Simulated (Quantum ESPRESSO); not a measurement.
# ZrNBr monolayer: what Al Kα photoemission sees of the valence band

ZrNBr monolayer; a = 3.565 Å and b = 4.074 Å in the plane. Computed with PBEsol in Quantum ESPRESSO (a plane-wave cutoff of 544 eV and 8 × 6 × 1 k-points). Each shell's density of states is weighted with its atomic cross section and its angular factor (linearly polarised light, analyser at 0°) and broadened (Gaussian of 0.6 eV, Lorentzian of 0.1 eV growing by 0.05 eV per eV of depth). Atoms further below the surface count less.

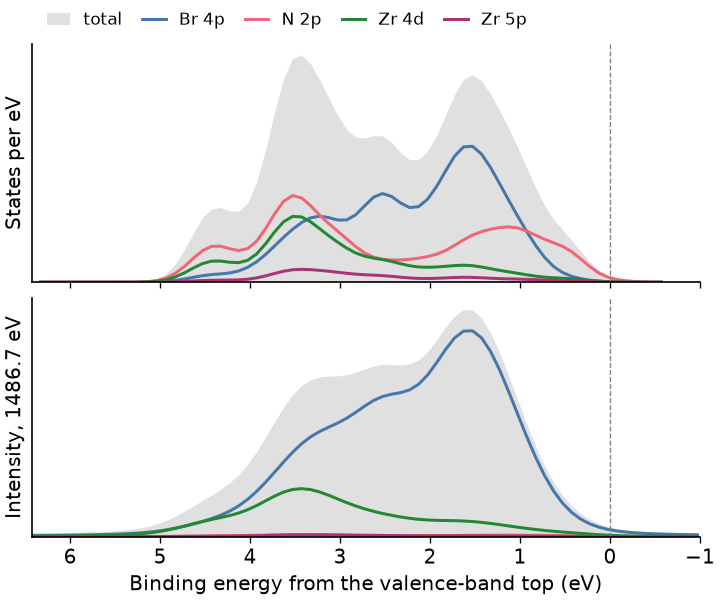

Of the filled states in the plot 43 % are Br 4p, but they give 78 % of the intensity that these states yield at 1486.7 eV, since their cross section per electron is the larger one. In the plot the spectrum has its maximum at 1.6 eV (Br 4p, 90 %). Other strong lines lie outside the plot: Br 4s at 13.9 eV and Zr 4p at 26.2 eV.

Kohn–Sham levels stand in for ionisation energies here, which is an approximation.

Measured cost of this study's runs, whether or not they are used above (PBEsol, ZrBrN, 6 atoms, k-mesh 8×6×1, cutoff 544.2 eV), all on 4 MPI ranks of AMD EPYC 9R14 (Zen 4), shared host:

| program | run | wall time |
| --- | --- | --- |
| Quantum ESPRESSO's pw.x | SCF | 58 s |
| Quantum ESPRESSO's projwfc.x | projections | 2.8 s |

Each time is that of one step. Some steps read the files of earlier runs, which need not all be listed here.

[This study's Quantum ESPRESSO runs used version 7.5.]
